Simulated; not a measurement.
# Charge state 0 of V_O (site 1) in Li5SbO5 (C2/m)

Aim: the structure, spin and electronic states of V_O (site 1) in Li5SbO5 (C2/m) with charge 0. The model is a cell of 88 host atoms with 1 O taken out.

Method: plane-wave PAW DFT, PBEsol; relaxation and single points of a defect supercell.

**1. The structure**

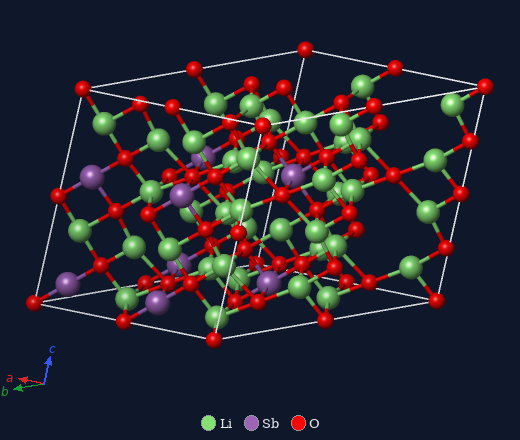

The cell as given, from a free direction (lithium green, antimony purple, oxygen red). Bonds to atoms that aren't drawn are left out. Some periodic images of atoms are drawn too.

The cell holds 87 atoms: 40 Li, 8 Sb and 39 O. Cell: a = 10.478 Å, b = 10.478 Å, c = 11.601 Å, α = 107.4°, β = 107.4°, γ = 45.2°. It derives from Li5SbO5 (space group C2/m). Nearest the centre at fractional (0.573, 0.573, 0.413): Li67 at 1.94 Å, Li68 at 1.95 Å, Sb82 at 1.98 Å, Li80 at 2.00 Å, Li25 at 2.05 Å, Li47 at 2.05 Å, O9 at 2.77 Å, O86 at 2.82 Å.

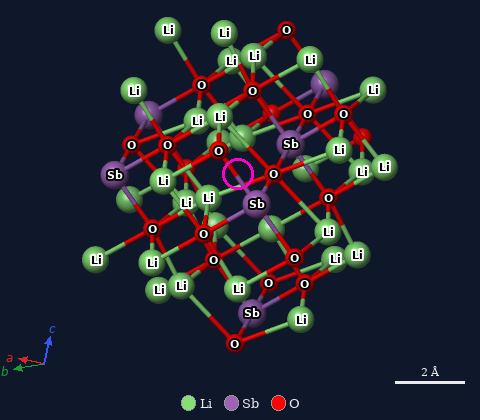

The atoms within 5 Å of the centre. A ring marks the centre wherever it is empty.

Screening for the image-charge correction: ε∞ = (3.28, 3.42, 3.24), ε0 = principal values (10.17, 11.71, 14.19), from a response run on this crystal (DFPT, PBEsol) at that run's own cell.

The cell's shortest repeat is 8.1 Å.

**2. Geometry, PBEsol**

Random displacements of about 0.05 Å break the site symmetry at the start, so that the relaxation can reach a distorted minimum if there is one. Forces are taken at one point at (¼, ¼, ¼).

The input, q0.relax/input.yaml:

```yaml
crystal:
  lattice:
    - [9.67252098, -4.02857631, -0.00426999]
    - [9.67252098, 4.02857631, -0.00426999]
    - [-3.76185093, 0.0, 10.97365032]
  atoms:
    - { symbol: Li, position: [0.14416166, 0.14416166, 0.32854629] }
    - { symbol: Li, position: [0.0, 0.0, 0.25] }
    - { symbol: Li, position: [0.34427385, 0.34427385, 0.43001391] }
    - { symbol: Li, position: [0.15572615, 0.15572615, 0.06998609] }
    - { symbol: Li, position: [0.35583834, 0.35583834, 0.17145371] }
    - { symbol: Sb, position: [0.0, 0.0, 0.0] }
    - { symbol: O, position: [0.07251339, 0.07251339, 0.41288109] }
    - { symbol: O, position: [0.25, 0.25, 0.0] }
    - { symbol: O, position: [0.42104472, 0.42104472, 0.34073076] }
    - { symbol: O, position: [0.07895528, 0.07895528, 0.15926924] }
    - { symbol: O, position: [0.42748661, 0.42748661, 0.08711891] }
    - { symbol: Li, position: [0.14416166, 0.14416166, 0.82854629] }
    - { symbol: Li, position: [0.0, 0.0, 0.75] }
    - { symbol: Li, position: [0.34427385, 0.34427385, 0.93001391] }
    - { symbol: Li, position: [0.15572615, 0.15572615, 0.56998609] }
    - { symbol: Li, position: [0.35583834, 0.35583834, 0.67145371] }
    - { symbol: Sb, position: [0.0, 0.0, 0.5] }
    - { symbol: O, position: [0.07251339, 0.07251339, 0.91288109] }
    - { symbol: O, position: [0.25, 0.25, 0.5] }
    - { symbol: O, position: [0.42104472, 0.42104472, 0.84073076] }
    - { symbol: O, position: [0.07895528, 0.07895528, 0.65926924] }
    - { symbol: O, position: [0.42748661, 0.42748661, 0.58711891] }
    - { symbol: Li, position: [0.14416166, 0.64416166, 0.32854629] }
    - { symbol: Li, position: [0.0, 0.5, 0.25] }
    - { symbol: Li, position: [0.34427385, 0.84427385, 0.43001391] }
    - { symbol: Li, position: [0.15572615, 0.65572615, 0.06998609] }
    - { symbol: Li, position: [0.35583834, 0.85583834, 0.17145371] }
    - { symbol: Sb, position: [0.0, 0.5, 0.0] }
    - { symbol: O, position: [0.07251339, 0.57251339, 0.41288109] }
    - { symbol: O, position: [0.25, 0.75, 0.0] }
    - { symbol: O, position: [0.42104472, 0.92104472, 0.34073076] }
    - { symbol: O, position: [0.07895528, 0.57895528, 0.15926924] }
    - { symbol: O, position: [0.42748661, 0.92748661, 0.08711891] }
    - { symbol: Li, position: [0.14416166, 0.64416166, 0.82854629] }
    - { symbol: Li, position: [0.0, 0.5, 0.75] }
    - { symbol: Li, position: [0.34427385, 0.84427385, 0.93001391] }
    - { symbol: Li, position: [0.15572615, 0.65572615, 0.56998609] }
    - { symbol: Li, position: [0.35583834, 0.85583834, 0.67145371] }
    - { symbol: Sb, position: [0.0, 0.5, 0.5] }
    - { symbol: O, position: [0.07251339, 0.57251339, 0.91288109] }
    - { symbol: O, position: [0.25, 0.75, 0.5] }
    - { symbol: O, position: [0.42104472, 0.92104472, 0.84073076] }
    - { symbol: O, position: [0.07895528, 0.57895528, 0.65926924] }
    - { symbol: O, position: [0.42748661, 0.92748661, 0.58711891] }
    - { symbol: Li, position: [0.64416166, 0.14416166, 0.32854629] }
    - { symbol: Li, position: [0.5, 0.0, 0.25] }
    - { symbol: Li, position: [0.84427385, 0.34427385, 0.43001391] }
    - { symbol: Li, position: [0.65572615, 0.15572615, 0.06998609] }
    - { symbol: Li, position: [0.85583834, 0.35583834, 0.17145371] }
    - { symbol: Sb, position: [0.5, 0.0, 0.0] }
    - { symbol: O, position: [0.57251339, 0.07251339, 0.41288109] }
    - { symbol: O, position: [0.75, 0.25, 0.0] }
    - { symbol: O, position: [0.92104472, 0.42104472, 0.34073076] }
    - { symbol: O, position: [0.57895528, 0.07895528, 0.15926924] }
    - { symbol: O, position: [0.92748661, 0.42748661, 0.08711891] }
    - { symbol: Li, position: [0.64416166, 0.14416166, 0.82854629] }
    - { symbol: Li, position: [0.5, 0.0, 0.75] }
    - { symbol: Li, position: [0.84427385, 0.34427385, 0.93001391] }
    - { symbol: Li, position: [0.65572615, 0.15572615, 0.56998609] }
    - { symbol: Li, position: [0.85583834, 0.35583834, 0.67145371] }
    - { symbol: Sb, position: [0.5, 0.0, 0.5] }
    - { symbol: O, position: [0.57251339, 0.07251339, 0.91288109] }
    - { symbol: O, position: [0.75, 0.25, 0.5] }
    - { symbol: O, position: [0.92104472, 0.42104472, 0.84073076] }
    - { symbol: O, position: [0.57895528, 0.07895528, 0.65926924] }
    - { symbol: O, position: [0.92748661, 0.42748661, 0.58711891] }
    - { symbol: Li, position: [0.64416166, 0.64416166, 0.32854629] }
    - { symbol: Li, position: [0.5, 0.5, 0.25] }
    - { symbol: Li, position: [0.84427385, 0.84427385, 0.43001391] }
    - { symbol: Li, position: [0.65572615, 0.65572615, 0.06998609] }
    - { symbol: Li, position: [0.85583834, 0.85583834, 0.17145371] }
    - { symbol: Sb, position: [0.5, 0.5, 0.0] }
    - { symbol: O, position: [0.75, 0.75, 0.0] }
    - { symbol: O, position: [0.92104472, 0.92104472, 0.34073076] }
    - { symbol: O, position: [0.57895528, 0.57895528, 0.15926924] }
    - { symbol: O, position: [0.92748661, 0.92748661, 0.08711891] }
    - { symbol: Li, position: [0.64416166, 0.64416166, 0.82854629] }
    - { symbol: Li, position: [0.5, 0.5, 0.75] }
    - { symbol: Li, position: [0.84427385, 0.84427385, 0.93001391] }
    - { symbol: Li, position: [0.65572615, 0.65572615, 0.56998609] }
    - { symbol: Li, position: [0.85583834, 0.85583834, 0.67145371] }
    - { symbol: Sb, position: [0.5, 0.5, 0.5] }
    - { symbol: O, position: [0.57251339, 0.57251339, 0.91288109] }
    - { symbol: O, position: [0.75, 0.75, 0.5] }
    - { symbol: O, position: [0.92104472, 0.92104472, 0.84073076] }
    - { symbol: O, position: [0.57895528, 0.57895528, 0.65926924] }
    - { symbol: O, position: [0.92748661, 0.92748661, 0.58711891] }
  host:
    repeats: [2, 2, 2]
    atoms:
      - { symbol: Li, position: [0.28832333, 0.28832333, 0.65709259] }
      - { symbol: Li, position: [0.0, 0.0, 0.5] }
      # ... 9 more atoms of the perfect host
basis:
  ecutwfc: 420
  xc_grid: 2
hamiltonian:
  xc: pbesol
kpoints:
  mp_grid: { grid: [1, 1, 1], shift: [0.25, 0.25, 0.25] }
scf:
  occupations: { method: fixed }
  max_iter: 100
output:
  forces: true
  charged_corrections:
    epsilon: [3.28, 3.42, 3.24]
    static_epsilon: [[14.06, 0.0, 0.71], [0.0, 11.71, 0.0], [0.71, 0.0, 10.3]]
    defect_position: [0.572513, 0.572513, 0.412881]
relax:
  f_tol: 0.02
  max_steps: 80
  random_displacement: { amplitude: 0.05, seed: 629 }
checkpoint:
  write: "../q0.relax.run"
  compress: false
  write_wavefunctions: true
  write_every: 100000
```

Started as:

```
$ dft run input.yaml --threads 4 --pin off --max-ram 7536MiB --backend cpu --events-out ev --progress --plain --runs-dir out
```

Numbers of over 12 decimals in the logs are rounded to 6 here.

The log of the run:

```text
[... repeated set-up lines and file paths are left out, and long positions are rounded to six places ...]
Engine: dft, aarch64-unknown-linux-gnu
Pseudopotentials: kind: paw
Pseudopotential: Li, paw, valence charge 3, recommended cutoff 420 eV (normal), Li.paw
Pseudopotential: Sb, paw, valence charge 15, recommended cutoff 420 eV (normal), Sb.paw
Pseudopotential: O, paw, valence charge 6, recommended cutoff 420 eV (normal), O.paw
Functional definition: PBEsol
  exchange = pbesol_x
  correlation = pbesol_c
Crystal: 87 atoms, lattice volume = 855.080 Å³
Basis set: ecut = 420 eV, 16739 PW (Γ), exchange–correlation on 144×144×160 points (8 copies of the dense FFT grid, shifted against one another)
Bands: 324, of which v1, the nominal top of the filled ones, is band 237 counted from 1 (236 counted from 0)
Symmetry: 1 space group operations
k-points: 1
Non-local potential: Li, projectors of the file, l = 0: 3, l = 1: 2, l = 2: 1
Non-local potential: Sb, projectors of the file, l = 0: 2, l = 1: 2, l = 2: 2, l = 3: 2
Non-local potential: O, projectors of the file, l = 0: 2, l = 1: 2, l = 2: 1
PAW form: soft (Blöchl's): semilocal exchange-correlation on the pseudo side does not see the compensation charge
PAW frozen core: Sb, regenerated for the run's functional, and the local potential with it (the file was generated under x = pbe(κ = 0.804, μ = 0.219515), c = pbe(β = 0.066725))
PAW frozen core: O, regenerated for the run's functional, and the local potential with it (the file was generated under x = pbe(κ = 0.804, μ = 0.219515), c = pbe(β = 0.066725))
PAW one-centre angular grid: Li, 110 points (default); XC on 64 Gauss nodes
PAW one-centre angular grid: Sb, 590 points (default); XC on 64 Gauss nodes
PAW one-centre angular grid: O, 110 points (default); XC on 64 Gauss nodes
Initial density: superposition of atomic densities (neutral atoms: chi_scale 0, normalization atom), corrected by the library's trained network
Initial wavefunctions: pseudopotential atomic-orbital guess
Functional: x = pbesol(κ = 0.804, μ = 0.123457), c = pbesol(β = 0.046)
SCF iter   1: F=—  HF=-81321.119918 eV  |F-HF|=—  |Δ(HF+E_count)|=         —  Δρ=1.31e-2  dr2=1.39e0  ethr=1.77e-3  ⟨swp⟩=4.0  Hψ=1012  notcnv=0  defer=83
preconditioner: auto → Resta (q_TF=auto, 2.473 Å⁻¹)  ε∞=3.2  [insulator: Δε(μ)=2.181 eV  Ē_g=15.108 eV  n_scr=210 (ndim 8)  ℏωp=22.5 eV  f_vac=0.085  ε∞_Penn≈3.2]
SCF iter   2: F=—  HF=-81320.714269 eV  |F-HF|=—  |Δ(HF+E_count)|=   4.06e-1  Δρ=2.96e-3  dr2=7.82e-2  ethr=2.93e-4  ⟨swp⟩=2.0  Hψ=437  notcnv=0  defer=85
SCF iter   3: F=—  HF=-81320.692935 eV  |F-HF|=—  |Δ(HF+E_count)|=   2.13e-2  Δρ=1.31e-3  dr2=2.50e-2  ethr=1.65e-5  ⟨swp⟩=2.0  Hψ=362  notcnv=0  defer=85
SCF iter   4: F=—  HF=-81320.685343 eV  |F-HF|=—  |Δ(HF+E_count)|=   7.59e-3  Δρ=6.25e-4  dr2=3.64e-3  ethr=5.26e-6  ⟨swp⟩=2.0  Hψ=480  notcnv=0  defer=85
SCF iter   5: F=—  HF=-81320.684217 eV  |F-HF|=—  |Δ(HF+E_count)|=   1.13e-3  Δρ=3.29e-4  dr2=9.65e-4  ethr=7.69e-7  ⟨swp⟩=2.0  Hψ=480  notcnv=0  defer=85
SCF iter   6: F=—  HF=-81320.684059 eV  |F-HF|=—  |Δ(HF+E_count)|=   1.58e-4  Δρ=9.28e-5  dr2=9.21e-5  ethr=2.03e-7  ⟨swp⟩=2.0  Hψ=372  notcnv=0  defer=85
SCF iter   7: F=—  HF=-81320.684063 eV  |F-HF|=—  |Δ(HF+E_count)|=   3.78e-6  Δρ=5.47e-5  dr2=2.42e-5  ethr=1.94e-8  ⟨swp⟩=2.0  Hψ=402  notcnv=0  defer=85
SCF iter   8: F=-81320.684062 eV  HF=-81320.684061 eV  |F-HF|=1.05e-6  |Δ(HF+E_count)|=   1.47e-6  Δρ=1.16e-5  dr2=1.52e-6  ethr=2.11e-9  ⟨swp⟩=4.0  Hψ=863  notcnv=0
SCF 1 converged in 8 iterations: F = -81320.684062 eV  dr2 = 1.52e-6
  greatest PAW one-centre occupation: 1.000 electrons in one spin orbital (limit 2), on the Li atom at site 69 (counted from 0), in its partial waves of l = 0
relax step   1: F+E_penalty+E_count = -81320.68406244 eV  Δ(F+E_penalty+E_count) = +0.000e0 eV  max|allowed force component| = 3.268e0 eV/Å  Δτ_max = 0.0000 Å  (8 SCF iters, dr2 threshold 1.00e-5 eV, accepted)
[... the SCF cycles and remarks between the steps are left out from here to the last step ...]
relax step   2: F+E_penalty+E_count = -81322.01677009 eV  Δ(F+E_penalty+E_count) = -1.333e0 eV  max|allowed force component| = 1.218e0 eV/Å  Δτ_max = 0.1755 Å  (7 SCF iters, dr2 threshold 1.00e-4 eV, accepted)
relax step   3: F+E_penalty+E_count = -81322.37208286 eV  Δ(F+E_penalty+E_count) = -3.553e-1 eV  max|allowed force component| = 4.961e-1 eV/Å  Δτ_max = 0.2000 Å  (7 SCF iters, dr2 threshold 9.27e-5 eV, accepted)
relax step   4: F+E_penalty+E_count = -81322.50728900 eV  Δ(F+E_penalty+E_count) = -1.352e-1 eV  max|allowed force component| = 3.166e-1 eV/Å  Δτ_max = 0.2000 Å  (7 SCF iters, dr2 threshold 3.42e-5 eV, accepted)
relax step   5: F+E_penalty+E_count = -81322.57398437 eV  Δ(F+E_penalty+E_count) = -6.670e-2 eV  max|allowed force component| = 5.844e-2 eV/Å  Δτ_max = 0.0944 Å  (6 SCF iters, dr2 threshold 1.66e-5 eV, accepted)
relax step   6: F+E_penalty+E_count = -81322.58609453 eV  Δ(F+E_penalty+E_count) = -1.211e-2 eV  max|allowed force component| = 3.634e-2 eV/Å  Δτ_max = 0.1550 Å  (9 SCF iters, accepted)
relax step   7: F+E_penalty+E_count = -81322.58778767 eV  Δ(F+E_penalty+E_count) = -1.693e-3 eV  max|allowed force component| = 3.213e-2 eV/Å  Δτ_max = 0.0700 Å  (8 SCF iters, accepted)
relax step   8: F+E_penalty+E_count = -81322.59140674 eV  Δ(F+E_penalty+E_count) = -3.619e-3 eV  max|allowed force component| = 4.040e-2 eV/Å  Δτ_max = 0.0392 Å  (8 SCF iters, accepted)
relax step   9: F+E_penalty+E_count = -81322.59166954 eV  Δ(F+E_penalty+E_count) = -2.628e-4 eV  max|allowed force component| = 2.994e-2 eV/Å  Δτ_max = 0.0144 Å  (5 SCF iters, dr2 threshold 1.28e-6 eV, accepted)
relax step  10: F+E_penalty+E_count = -81322.59176627 eV  Δ(F+E_penalty+E_count) = -9.673e-5 eV  max|allowed force component| = 7.557e-3 eV/Å  Δτ_max = 0.0074 Å  (5 SCF iters, dr2 threshold 4.92e-7 eV, accepted)
iter 1 solved again at ethr=4.26e-11 eV; its pass at ethr=3.10e-3 eV (dr2=2.02e-7 eV) is discarded
SCF iter   1: F=—  HF=-81322.591791 eV  |F-HF|=—  |Δ(HF+E_count)|=         —  Δρ=5.65e-6  dr2=2.03e-7  ethr=4.26e-11  ⟨swp⟩=1.0  Hψ=730  notcnv=0  defer=83
SCF iter   2: F=-81322.591766 eV  HF=-81322.591766 eV  |F-HF|=1.06e-8  |Δ(HF+E_count)|=   2.45e-5  Δρ=2.61e-6  dr2=5.12e-8  ethr=2.11e-11  ⟨swp⟩=2.0  Hψ=952  notcnv=0
SCF 11 converged in 2 iterations: F = -81322.591766 eV  dr2 = 5.12e-8
relax step  11: F+E_penalty+E_count = -81322.59176634 eV  Δ(F+E_penalty+E_count) = -7.013e-8 eV  max|allowed force component| = 7.535e-3 eV/Å  Δτ_max = 0.0000 Å  (2 SCF iters, accepted)
NSCF: frozen V_eff on 1 k-points
the band table was solved once a step of the walk had ended and its energy, with any forces and stress, was formed, with the checks that follow a solve (1522 applications of the Hamiltonian). They found nothing against the state; [...]
SCF converged after 2 iterations
Free energy (F): -81322.591766 eV
Harris-Foulkes:  -81322.591766 eV  (|F-HF|=1.06e-8)
Internal energy: -81322.591766 eV  (E = F + TS)
E sigma→0 (E₀):  -81322.591766 eV
Fermi energy:    6.103015 eV
--- Per-component energies (eV) ---
  E_band       = -5086.242254
  E_kinetic    = 9455.091817
  E_local      = -35909.572401  (includes V_loc(G=0)·N_el)
  E_nonlocal   = 3548.379947
  E_hartree    = 14392.922003
  E_xc         = -4407.971965
  E_vxc        = -5029.105675  (∫ρ·V_xc dr)
  E_paw        = -42799.181215  (= ΣΔE_a)
  E_vpaw       = -5936.976606  (= ΣTr[D̂ρ^β])
  E_aug_tail   = 0.095941  (compensation charges beyond the density's cutoff)
  E_ewald      = -25606.386978
  E_core_change = 4.031085  (= ΣΔE_core)
  E_smearing   = -0.000000  (= −TS)
  E_closure    = 0.000000  (closes the sum)
  Σ components = -81322.591766   (vs F -81322.591766, Δ=0.00e0)
--- Forces (eV/Å), atoms counted from 1 ---
  atom   1  Li    -0.00014511     0.00015743     0.00005313
  atom   2  Li     0.00065402    -0.00020065    -0.00026959
  [... 6 atoms left out ...]
  atom   9  O      0.00215003    -0.00051079    -0.00141366
  [... 15 atoms left out ...]
  atom  25  Li     0.00170646     0.00150631    -0.00024584
  [... 15 atoms left out ...]
  atom  41  O      0.00319389    -0.00009868     0.00051673
  [... 5 atoms left out ...]
  atom  47  Li     0.00094672    -0.00182236    -0.00031315
  [... 15 atoms left out ...]
  atom  63  O      0.00141099     0.00442873     0.00010095
  [... 3 atoms left out ...]
  atom  67  Li     0.00092004    -0.00054150    -0.00073588
  atom  68  Li     0.00000110     0.00036704    -0.00124215
  [... 11 atoms left out ...]
  atom  80  Li     0.00186894    -0.00026951     0.00028234
  [... 1 atom left out ...]
  atom  82  Sb    -0.00753404    -0.00388348     0.00366207
  [... 3 atoms left out ...]
  atom  86  O      0.00238524    -0.00097172    -0.00179104
  [... 1 atom left out ...]
  max |Σ_I F_I| component: 9.09e-5 eV/Å
--- Band table (eV) ---
  k-point 0: bands = ["-37.7969", "-37.7127", "-37.5716", "-37.5622", [... 316 left out ...] "17.0358", "17.0626", "17.0838", "17.2319"]
--- Relaxed structure (11 steps of the walk, 11 accepted, 0 SCFs on fresh bases) ---
  F+E_penalty+E_count = -81322.59176634 eV   max|allowed force component| = 7.535e-3 eV/Å
  atoms:
    - { symbol: Li, position: [0.148533, 0.143387, 0.330460] }
    - { symbol: Li, position: [0.007569, -0.007139, 0.251706] }
    [... 6 atoms left out ...]
    - { symbol: O, position: [0.406714, 0.427792, 0.331003] }
    [... 15 atoms left out ...]
    - { symbol: Li, position: [0.332974, 0.861978, 0.437358] }
    [... 15 atoms left out ...]
    - { symbol: O, position: [0.246209, 0.762214, 0.526312] }
    [... 5 atoms left out ...]
    - { symbol: Li, position: [0.867464, 0.321744, 0.433624] }
    [... 15 atoms left out ...]
    - { symbol: O, position: [0.752158, 0.243376, 0.474447] }
    [... 3 atoms left out ...]
    - { symbol: Li, position: [0.645815, 0.644359, 0.318289] }
    - { symbol: Li, position: [0.481235, 0.493345, 0.239002] }
    [... 11 atoms left out ...]
    - { symbol: Li, position: [0.667150, 0.664638, 0.594720] }
    [... 1 atom left out ...]
    - { symbol: Sb, position: [0.504781, 0.511837, 0.492321] }
    [... 3 atoms left out ...]
    - { symbol: O, position: [0.593807, 0.576424, 0.668115] }
    [... 1 atom left out ...]
```

The job ended after 2 min (4 threads of Arm Neoverse V2, shared host; peak memory 1.9 GiB).

Step by step:

```tsv
step	energy less that of the first step (eV)	largest force component (eV/Å)
1	0.0000	3.2679
2	-1.3327	1.2182
3	-1.6880	0.4961
4	-1.8232	0.3166
5	-1.8899	0.0584
6	-1.9020	0.0363
7	-1.9037	0.0321
8	-1.9073	0.0404
9	-1.9076	0.0299
10	-1.9077	0.0076
11	-1.9077	0.0075
```

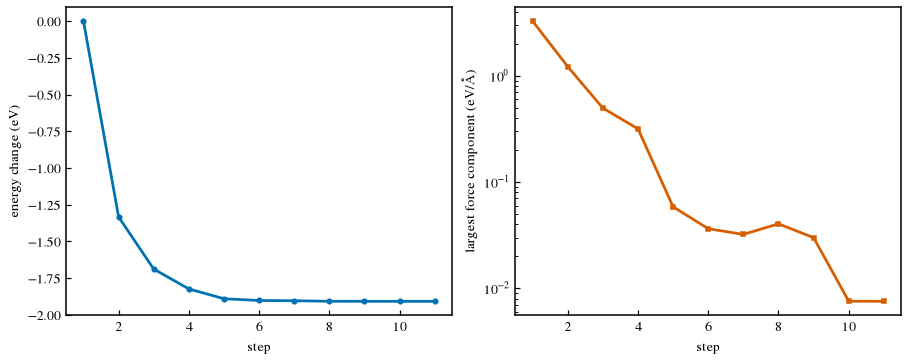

Energy and largest force along the relaxation.

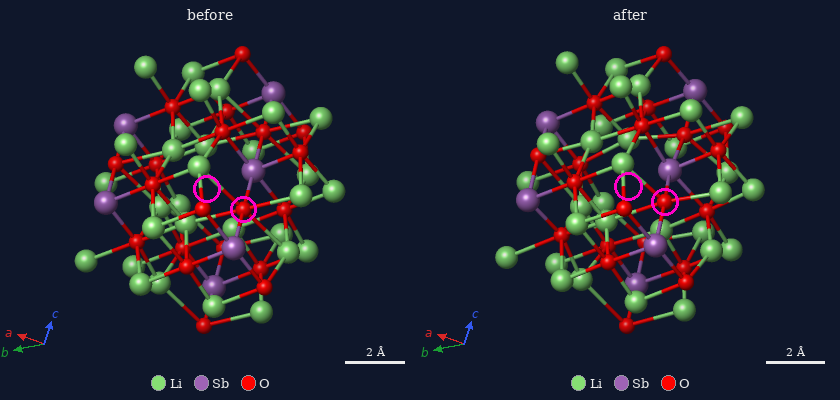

Before and after: the atoms that start within 5 Å of the centre. O41, which moves most, is ringed if it is among them. A ring with no atom in it marks the empty centre.

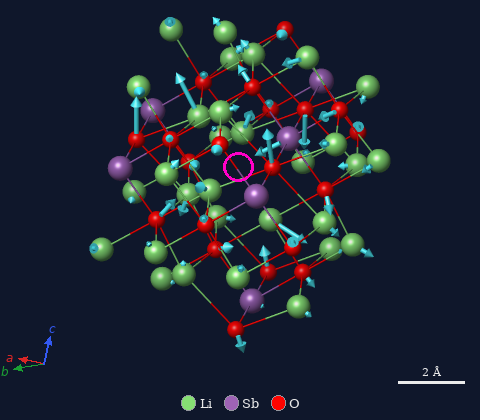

Displacements in the relaxation from the typed sites near the centre, exaggerated; the longest in the cell stands for 0.30 Å. A ring marks the centre wherever it is empty.

The atoms that moved most (Å, from the sites as typed, ahead of the random displacement):

```tsv
atom	dx	dy	dz	length
O41	-0.018	0.064	0.289	0.296
O19	-0.017	-0.003	-0.293	0.293
Li80	0.103	-0.011	0.271	0.290
O63	0.052	-0.036	-0.280	0.287
O84	-0.035	-0.003	0.283	0.285
Li68	-0.205	0.048	-0.121	0.243
O8	-0.026	0.000	0.234	0.236
O73	-0.035	0.005	-0.218	0.221
```

The largest force component ends at 0.0075 eV/Å, within the tolerance of 0.02 eV/Å. The energy fell by 1.91 eV, counted from the randomly displaced start.

Neighbours of the ideal centre at the end:

```tsv
atom	distance (Å)
Sb82	1.771
Li67	2.043
Li68	2.152
Li25	2.183
Li47	2.238
Li80	2.289
O63	2.734
O9	2.842
O86	2.892
O75	2.898
O31	2.902
```

[end of part 1 of 2]

[Logs are printed without paths, hosts, clocks, repeated set-up lines and the standing remarks that a program may print on its own settings, such as how far it seeks lower states.]

[Hosts, paths, dates, database ids (printed as entryN), source tags and the programs' standing remarks are cut or masked in the printed files.]

[A defect's name tells the site on which it was built; relaxed atoms can leave that site.]

[For some hosts the program warned that the k-mesh of the response run may be too coarse for force constants and the static dielectric constant; such warnings are not shown here.]
